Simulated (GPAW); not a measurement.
## CsHgF3 (Pm-3m): G0W0 with GPAW, start to end

Wanted: ground state, empty states, screening and self-energy for CsHgF3 (Pm-3m).

Program: GPAW 26.7.0. Level of theory: LDA and many-body steps on it, plane waves. Results are calculated unless marked as measured.

**1. The structure**

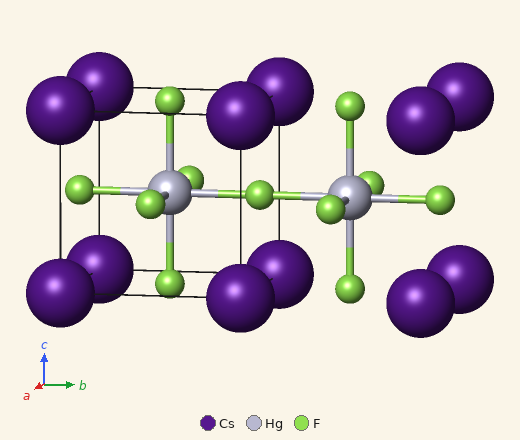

Start, viewed slightly off an axis; caesium purple, mercury light grey, fluorine green. 1×2×1 cells are drawn. Some periodic images of atoms are drawn too.

As a file:

```cif
data_structure
_symmetry_space_group_name_H-M 'Pm-3m'
_symmetry_Int_Tables_number 221
_cell_length_a 4.5700
_cell_length_b 4.5700
_cell_length_c 4.5700
_cell_angle_alpha 90.000
_cell_angle_beta 90.000
_cell_angle_gamma 90.000
_cell_volume 95.44
loop_
_atom_site_label
_atom_site_type_symbol
_atom_site_symmetry_multiplicity
_atom_site_Wyckoff_symbol
_atom_site_fract_x
_atom_site_fract_y
_atom_site_fract_z
_atom_site_occupancy
Cs1 Cs 1 a 0.00000 0.00000 0.00000 1
Hg1 Hg 1 b 0.50000 0.50000 0.50000 1
F1 F 3 c 0.00000 0.50000 0.50000 1
```

The cell and positions come from the Crystallography Open Database and are kept as given unless a step says otherwise. Spin-orbit coupling is left out unless a step names it.

**2. Ground state**

This step: GPAW 26.7.0; DFT, LDA, plane waves, PAW.

The ground-state density comes first.

run.py

```python
import json
import numpy as np
from gpaw.mpi import world
from ase import Atoms
from gpaw import GPAW, PW, FermiDirac

atoms = Atoms(['Cs', 'Hg', 'F', 'F', 'F'],
    cell=[[4.5700000000, 0.0000000000, 0.0000000000],
      [0.0000000000, 4.5700000000, 0.0000000000],
      [0.0000000000, 0.0000000000, 4.5700000000]],
    scaled_positions=[[0.0000000000, 0.0000000000, 0.0000000000],
      [0.5000000000, 0.5000000000, 0.5000000000],
      [0.0000000000, 0.5000000000, 0.5000000000],
      [0.5000000000, 0.0000000000, 0.5000000000],
      [0.5000000000, 0.5000000000, 0.0000000000]],
    pbc=(True, True, True))
calc = GPAW(mode=PW(600),
    xc='LDA',
    kpts={'size': (6, 6, 6), 'gamma': True},
    occupations=FermiDirac(0.001),
    nbands=-8,
    convergence={'density': 1e-6, 'bands': -3},
    maxiter=100,
    txt='gs.txt')
atoms.calc = calc
res = {'energy': atoms.get_potential_energy()}
kpts = calc.get_ibz_k_points()
res['kpts'] = kpts
res['eigenvalues'] = [calc.get_eigenvalues(kpt=k) for k in range(len(kpts))]
res['n_electrons'] = calc.get_number_of_electrons()
calc.write('gs.gpw')

if world.rank == 0:
    with open('result.json', 'w') as f:
        json.dump(res, f, default=lambda x: x.tolist())
```

On the command line:

```
$ mpirun -n 4 gpaw python run.py
```

Numbers of over 12 decimals in the logs are rounded to 6 here.

Output:

```text
__  _  _
 | _ |_)|_||  |
 |__||  | ||/\| - 26.7.0

Input parameters:
  mode=PW(ecut=600.0),
  convergence={'density': 1e-06, 'bands': -3},
  kpts=MonkhorstPack(size=(6, 6, 6), gamma=True),
  maxiter=100,
  nbands=-8,
  occupations=Occupations(name='fermi-dirac', width=0.001, fixmagmom=False),
  xc=XC(name='LDA')
  [... matrices ...]
Diagonalizing LCAO Hamiltonian
Converting LCAO to pw mode
    .----------.
   /|          |
  / |          |
 *  |          |
 |  |          |
 | F|   Hg     |
 |  .--F-------.
 | /    F     /
 |/          /
 Cs---------*

Atoms  # Å, Bohr magnetons
|   | symbol |        x |        y |        z |    initial magnetic moments |
| 0 |     Cs | 0.000000 | 0.000000 | 0.000000 | ( 0.0000,  0.0000,  0.0000) |
| 1 |     Hg | 2.285000 | 2.285000 | 2.285000 | ( 0.0000,  0.0000,  0.0000) |
| 2 |      F | 0.000000 | 2.285000 | 2.285000 | ( 0.0000,  0.0000,  0.0000) |
| 3 |      F | 2.285000 | 0.000000 | 2.285000 | ( 0.0000,  0.0000,  0.0000) |
| 4 |      F | 2.285000 | 2.285000 | 0.000000 | ( 0.0000,  0.0000,  0.0000) |

Unit cell  # Å
| periodic |        x |        y |        z |  lengths |    angles |
|      yes | 4.570000 | 0.000000 | 0.000000 | 4.570000 | 90.000000 |
|      yes | 0.000000 | 4.570000 | 0.000000 | 4.570000 | 90.000000 |
|      yes | 0.000000 | 0.000000 | 4.570000 | 4.570000 | 90.000000 |

Number of symmetries: 48
Symmetry operations  # r_c * U_cc + t_c -> r_c
|    | kind |            matrix            |
|  0 |  E   |  1, 0, 0,  0, 1, 0,  0, 0, 1 |
|  1 |  σ   |  1, 0, 0,  0, 1, 0,  0, 0,-1 |
|  2 |  σ   |  1, 0, 0,  0, 0, 1,  0, 1, 0 |
|  3 |  C4  |  1, 0, 0,  0, 0, 1,  0,-1, 0 |
|  4 |  C4  |  1, 0, 0,  0, 0,-1,  0, 1, 0 |
|  5 |  σ   |  1, 0, 0,  0, 0,-1,  0,-1, 0 |
|  6 |  σ   |  1, 0, 0,  0,-1, 0,  0, 0, 1 |
|  7 |  C2  |  1, 0, 0,  0,-1, 0,  0, 0,-1 |
|  8 |  σ   |  0, 1, 0,  1, 0, 0,  0, 0, 1 |
|  9 |  C2  |  0, 1, 0,  1, 0, 0,  0, 0,-1 |
| 10 |  C3  |  0, 1, 0,  0, 0, 1,  1, 0, 0 |
| 11 |  S6  |  0, 1, 0,  0, 0, 1, -1, 0, 0 |
| 12 |  S6  |  0, 1, 0,  0, 0,-1,  1, 0, 0 |
| 13 |  C3  |  0, 1, 0,  0, 0,-1, -1, 0, 0 |
| 14 |  C4  |  0, 1, 0, -1, 0, 0,  0, 0, 1 |
| 15 |  S4  |  0, 1, 0, -1, 0, 0,  0, 0,-1 |
| 16 |  C3  |  0, 0, 1,  1, 0, 0,  0, 1, 0 |
| 17 |  S6  |  0, 0, 1,  1, 0, 0,  0,-1, 0 |
| 18 |  σ   |  0, 0, 1,  0, 1, 0,  1, 0, 0 |
| 19 |  C4  |  0, 0, 1,  0, 1, 0, -1, 0, 0 |
| 20 |  C2  |  0, 0, 1,  0,-1, 0,  1, 0, 0 |
| 21 |  S4  |  0, 0, 1,  0,-1, 0, -1, 0, 0 |
| 22 |  S6  |  0, 0, 1, -1, 0, 0,  0, 1, 0 |
| 23 |  C3  |  0, 0, 1, -1, 0, 0,  0,-1, 0 |
| 24 |  S6  |  0, 0,-1,  1, 0, 0,  0, 1, 0 |
| 25 |  C3  |  0, 0,-1,  1, 0, 0,  0,-1, 0 |
| 26 |  C4  |  0, 0,-1,  0, 1, 0,  1, 0, 0 |
| 27 |  σ   |  0, 0,-1,  0, 1, 0, -1, 0, 0 |
| 28 |  S4  |  0, 0,-1,  0,-1, 0,  1, 0, 0 |
| 29 |  C2  |  0, 0,-1,  0,-1, 0, -1, 0, 0 |
| 30 |  C3  |  0, 0,-1, -1, 0, 0,  0, 1, 0 |
| 31 |  S6  |  0, 0,-1, -1, 0, 0,  0,-1, 0 |
| 32 |  C4  |  0,-1, 0,  1, 0, 0,  0, 0, 1 |
| 33 |  S4  |  0,-1, 0,  1, 0, 0,  0, 0,-1 |
| 34 |  S6  |  0,-1, 0,  0, 0, 1,  1, 0, 0 |
| 35 |  C3  |  0,-1, 0,  0, 0, 1, -1, 0, 0 |
| 36 |  C3  |  0,-1, 0,  0, 0,-1,  1, 0, 0 |
| 37 |  S6  |  0,-1, 0,  0, 0,-1, -1, 0, 0 |
| 38 |  σ   |  0,-1, 0, -1, 0, 0,  0, 0, 1 |
| 39 |  C2  |  0,-1, 0, -1, 0, 0,  0, 0,-1 |
| 40 |  σ   | -1, 0, 0,  0, 1, 0,  0, 0, 1 |
| 41 |  C2  | -1, 0, 0,  0, 1, 0,  0, 0,-1 |
| 42 |  C2  | -1, 0, 0,  0, 0, 1,  0, 1, 0 |
| 43 |  S4  | -1, 0, 0,  0, 0, 1,  0,-1, 0 |
| 44 |  S4  | -1, 0, 0,  0, 0,-1,  0, 1, 0 |
| 45 |  C2  | -1, 0, 0,  0, 0,-1,  0,-1, 0 |
| 46 |  C2  | -1, 0, 0,  0,-1, 0,  0, 0, 1 |
| 47 |  i   | -1, 0, 0,  0,-1, 0,  0, 0,-1 |

BZ-sampling:
  Number of BZ points: 216
  Number of IBZ points: 20

  Monkhorst-Pack size: [6, 6, 6]
  Monkhorst-Pack shift: [0.083333, 0.083333, 0.083333]

K-points  # in reciprocal-cell coordinates
|     |                                coordinates |     weight |
|   0 | (  0.00000000,   0.00000000,   0.00000000) | 0.00462963 |
|   1 | (  0.16666667,   0.00000000,   0.00000000) | 0.02777778 |
|   2 | (  0.16666667,   0.16666667,   0.00000000) | 0.05555556 |
|   3 | (  0.16666667,   0.16666667,   0.16666667) | 0.03703704 |
|   4 | (  0.33333333,   0.00000000,   0.00000000) | 0.02777778 |
|   5 | (  0.33333333,   0.16666667,   0.00000000) | 0.11111111 |
|   6 | (  0.33333333,   0.16666667,   0.16666667) | 0.11111111 |
|   7 | (  0.33333333,   0.33333333,   0.00000000) | 0.05555556 |
|   8 | (  0.33333333,   0.33333333,   0.16666667) | 0.11111111 |
|   9 | (  0.33333333,   0.33333333,   0.33333333) | 0.03703704 |
| ... |                                            |            |
|  19 | (  0.50000000,   0.50000000,   0.50000000) | 0.00462963 |

Plane wave coefficients: 3218
Cutoff: 600.0 eV

Spin-components: 1 (collinear spins)
Bands:           32
Projectors:      26
Spin-degeneracy: 2
Datatype:        complex128

  Storage: CPU
  Wave functions: 32_675_840 bytes (8_168_960 per core)
  Projectors: 30_633_600 bytes (7_658_400 per core)
  [... matrices ...]
Parallelization:
  kpt:    4
  domain: 1
  band:   1

Density:
  Valence electrons: 48.0
  Components: 1
  Grid points: [27 27 27]
  Charge: 0.0  # |e|

Potential:
  Grid points: [27 27 27]

species:
  Cs:
    name:    Caesium
    Z:       55.0
    valence: 9
    core:    46
    charge:  0.0  # [|e|]
    compensation charges:
      type: gauss
      rc: 0.33  # [Å]
      lmax: 2
    cutoffs:
      filter: 2.06  # [Å]
      core: 2.51  # [Å]
    projectors
    | kind |    occ | energy [eV] | rcut [Å] |
    |   5s |  2.000 |     -26.872 |    1.164 |
    |   6s |  1.000 |      -2.224 |    1.164 |
    |   5p |  6.000 |     -13.611 |    1.058 |
    |    p |        |      13.601 |    1.058 |
    |    d |        |       0.000 |    1.058 |

    Using partial waves for Cs as LCAO basis

  Hg:
    name:    Mercury
    Z:       80.0
    valence: 18
    core:    62
    charge:  0.0  # [|e|]
    compensation charges:
      type: gauss
      rc: 0.41  # [Å]
      lmax: 2
    cutoffs:
      filter: 2.17  # [Å]
      core: 2.06  # [Å]
    projectors
    | kind |    occ | energy [eV] | rcut [Å] |
    |   6s |  2.000 |      -7.094 |    1.307 |
    |   5p |  6.000 |     -66.817 |    1.291 |
    |   6p |  0.000 |      -1.195 |    1.291 |
    |   5d | 10.000 |     -10.099 |    1.302 |
    |    s |        |      20.118 |    1.307 |
    |    d |        |      17.112 |    1.302 |

    Using partial waves for Hg as LCAO basis

  F:
    name:    Fluorine
    Z:       9.0
    valence: 7
    core:    2
    charge:  0.0  # [|e|]
    compensation charges:
      type: gauss
      rc: 0.20  # [Å]
      lmax: 2
    cutoffs:
      filter: 1.14  # [Å]
      core: 0.74  # [Å]
    projectors
    | kind |    occ | energy [eV] | rcut [Å] |
    |   2s |  2.000 |     -29.647 |    0.635 |
    |   2p |  5.000 |     -11.293 |    0.635 |
    |    s |        |      -2.435 |    0.635 |
    |    p |        |      15.918 |    0.635 |
    |    d |        |       0.000 |    0.635 |

    Using partial waves for F as LCAO basis

Reference energy: -752596.102722  # eV

eigensolver:
  PPCG
  Converge bands: -3
  niter=2

density mixing:
  MSR1-Mixer
  Pratt-step length: 0.05
  Maximum mixing coefficient: 0.75
  Old densities: 10
  SVD Regularization: 0.005
  Good broyden scale: 1.0
  Trust region scale: 1.0
  Backstep threshold: 4.0
  History deletion threshold: 6.0
  Fourier metric: weight=20.0, sigma=0.015

occupation numbers:
  Fermi-Dirac:
    width: 0.0010  # eV

poisson solver:
  ecut: 4800.0  # eV

xc functional:
  name: None

Initialization done in: 1.211 s

convergence criteria:
- Maximum integral of absolute [dens]ity change: 1e-06 electrons / valence electron
- Maximum [total energy] change in last 3 cyles: 0.0005 eV / valence electron
- Maximum integral of absolute [eigenst]ate change: 4e-08 eV^2 / valence electron
maximum number of iterations: 100

SCF iterations
|iter     |     time |      energy | eigst |  dens |
|iter:   1|  |  -21.490607 | +0.39 |       |
|iter:   2|  |  -21.009503 | -0.22 | -1.19 |
|iter:   3|  |  -19.703354 | -0.61 | -1.23 |
|iter:   4|  |  -19.679594 | -2.38 | -1.64 |
|iter:   5|  |  -19.679685c| -2.83 | -1.94 |
|iter:   6|  |  -19.679689c| -4.36 | -2.95 |
|iter:   7|  |  -19.679814c| -4.78 | -3.37 |
|iter:   8|  |  -19.679816c| -6.25 | -4.21 |
|iter:   9|  |  -19.679816c| -7.74c| -4.75 |
|iter:  10|  |  -19.679816c| -7.89c| -5.39 |
|iter:  11|  |  -19.679816c| -8.36c| -5.87 |
|iter:  12|  |  -19.679816c| -9.04c| -6.45c|

Converged in 12 steps
SCF loop duration: 8.593 s (0.716 s/step)
Energy contributions relative to reference atoms: (reference = -752596.102722)
  [... matrices ...]
Energy contributions:
  Kinetic:          54.752800
  Coulomb:         -47.486725
  Zero:             -1.925632
  External:          0.000000
  Xc:              -25.020259
  Entropy:          -0.000000
  Spinorbit:         0.000000
  ----------------------------
  Free energy:     -19.679816
  Extrapolated:    -19.679816

dipole moment: (-39.366945, -39.366945, -39.366945)  # |e|*Ang

Fermi level: 3.163
Eigenvalues  # (at kpt = [0.000, 0.000, 0.000])
| band index |      eig [eV] | occ [0-2] |
|          0 |       -58.266 |     2.000 |
|        ... |               |           |
|         16 |        -1.112 |     2.000 |
|         17 |        -1.112 |     2.000 |
|         18 |         0.212 |     2.000 |
|         19 |         0.212 |     2.000 |
|         20 |         0.212 |     2.000 |
|         21 |         0.488 |     2.000 |
|         22 |         0.488 |     2.000 |
|         23 |         0.488 |     2.000 |
|         24 |         3.208 |     0.000 |
|         25 |         9.037 |     0.000 |
|         26 |         9.037 |     0.000 |
|         27 |        10.301 |     0.000 |
|         28 |        11.879 |     0.000 |
|         29 |        11.889 |     0.000 |
|         30 |        11.921 |     0.000 |
|         31 |        13.401 |     0.000 |

Gap: 0.580 eV
Transition (v -> c):
  (s=0, k=19, n=23, [0.50, 0.50, 0.50]) -> (s=0, k=0, n=24, [0.00, 0.00, 0.00])
Direct/indirect transitions are different
Direct gap: 2.720 eV
Transition at: (s=0, k=0, n=23, [0.00, 0.00, 0.00])
# Writing to gs.gpw (mode='')
  [... matrices ...]
```

It took 11 s on 4 MPI ranks of Arm Neoverse V2, shared host; peak memory 0.79 GiB.

Numbers from this step:

```yaml
total_energy: -19.68 eV
gap: 0.5802 eV
k_of_the_valence_top: 0.5, 0.5, 0.5
k_of_the_conduction_bottom: 0, 0, 0
least_direct_gap: 2.720 eV
```

The gap is indirect, with the least direct gap 2.14 eV higher.

**3. Empty states on the mesh, 2×2×2 mesh, 331 bands**

The sums over transitions need many empty states on a uniform mesh; this step solves for them.

run.py

```python
import json
import numpy as np
from gpaw.mpi import world
from gpaw import GPAW

calc = GPAW('gs.gpw').fixed_density(kpts={'size': (2, 2, 2), 'gamma': True},
    parallel={'domain': 1, 'band': 1},
    txt='nscf.txt')
calc.diagonalize_full_hamiltonian(nbands=331)
calc.write('full.gpw', mode='all')
res = {}
kpts = calc.get_ibz_k_points()
res['kpts'] = kpts
res['eigenvalues'] = [calc.get_eigenvalues(kpt=k) for k in range(len(kpts))]
res['n_electrons'] = calc.get_number_of_electrons()

if world.rank == 0:
    with open('result.json', 'w') as f:
        json.dump(res, f, default=lambda x: x.tolist())
```

On the command line:

```
$ mpirun -n 4 gpaw python run.py
```

Output:

```text
Diagonalizing LCAO Hamiltonian
Converting LCAO to pw mode
convergence criteria:
- Maximum integral of absolute [eigenst]ate change: 4e-08 eV^2 / valence electron
maximum number of iterations: 100

SCF iterations
|iter     |     time |      energy | eigst |  dens |
|iter:   1|  |             | +0.48 |       |
|iter:   2|  |             | -0.01 |       |
|iter:   3|  |             | -0.54 |       |
[...]
|iter:  10|  |             | -6.15 |       |
|iter:  11|  |             | -7.06 |       |
|iter:  12|  |             | -7.88c|       |
SCF steps: 12
  __  _  _
 | _ |_)|_||  |
 |__||  | ||/\| - 26.7.0

Input parameters:
  mode=PW(ecut=600.0),
  convergence={'density': 1e-06, 'bands': -3},
  gpts=array([27, 27, 27]),
  kpts=MonkhorstPack(size=(2, 2, 2), gamma=True),
  maxiter=100,
  nbands=32,
  occupations=Occupations(name='fermi-dirac', width=0.001, fixmagmom=False),
  parallel={'domain': 1, 'band': 1},
  xc=XC(name='LDA')
Matrix size: 3191x3191
# Writing to full.gpw (mode='all')
  [... matrices ...]

timing:  # [seconds]
  Total: 27.611  # ━━━━━━━━━━━━━━━━━━━━━━━━━━━━━━━━━━━━━━━━━━━━━━━━━━━━━━━━━━
```

The job ended after 32 s (4 MPI ranks; peak memory 3.3 GiB; 2.1 min of CPU time).

This step gave:

```yaml
gap: 0.5802 eV
k_of_the_valence_top: 0.5, 0.5, 0.5
k_of_the_conduction_bottom: 0, 0, 0
least_direct_gap: 2.720 eV
k_points_computed: 4
lowest_point_of_the_top_converged_band_above_the_valence_top: 119.6810 eV
```

On this mesh the gap is 0.580 eV.

[end of part 1 of 2]

[Paths, hosts, dates, memory and timing lines, banners, echoed tables and standing remarks are left out of the program output.]

[Logs are printed without paths, hosts, clocks, repeated set-up lines and the standing remarks that a program may print on its own settings, such as how far it seeks lower states.]

[Runs of the session that timed out or met a known fault of the program may be left out.]

[Hosts, paths, dates, database ids (printed as entryN), source tags and the programs' standing remarks are cut or masked in the printed files.]
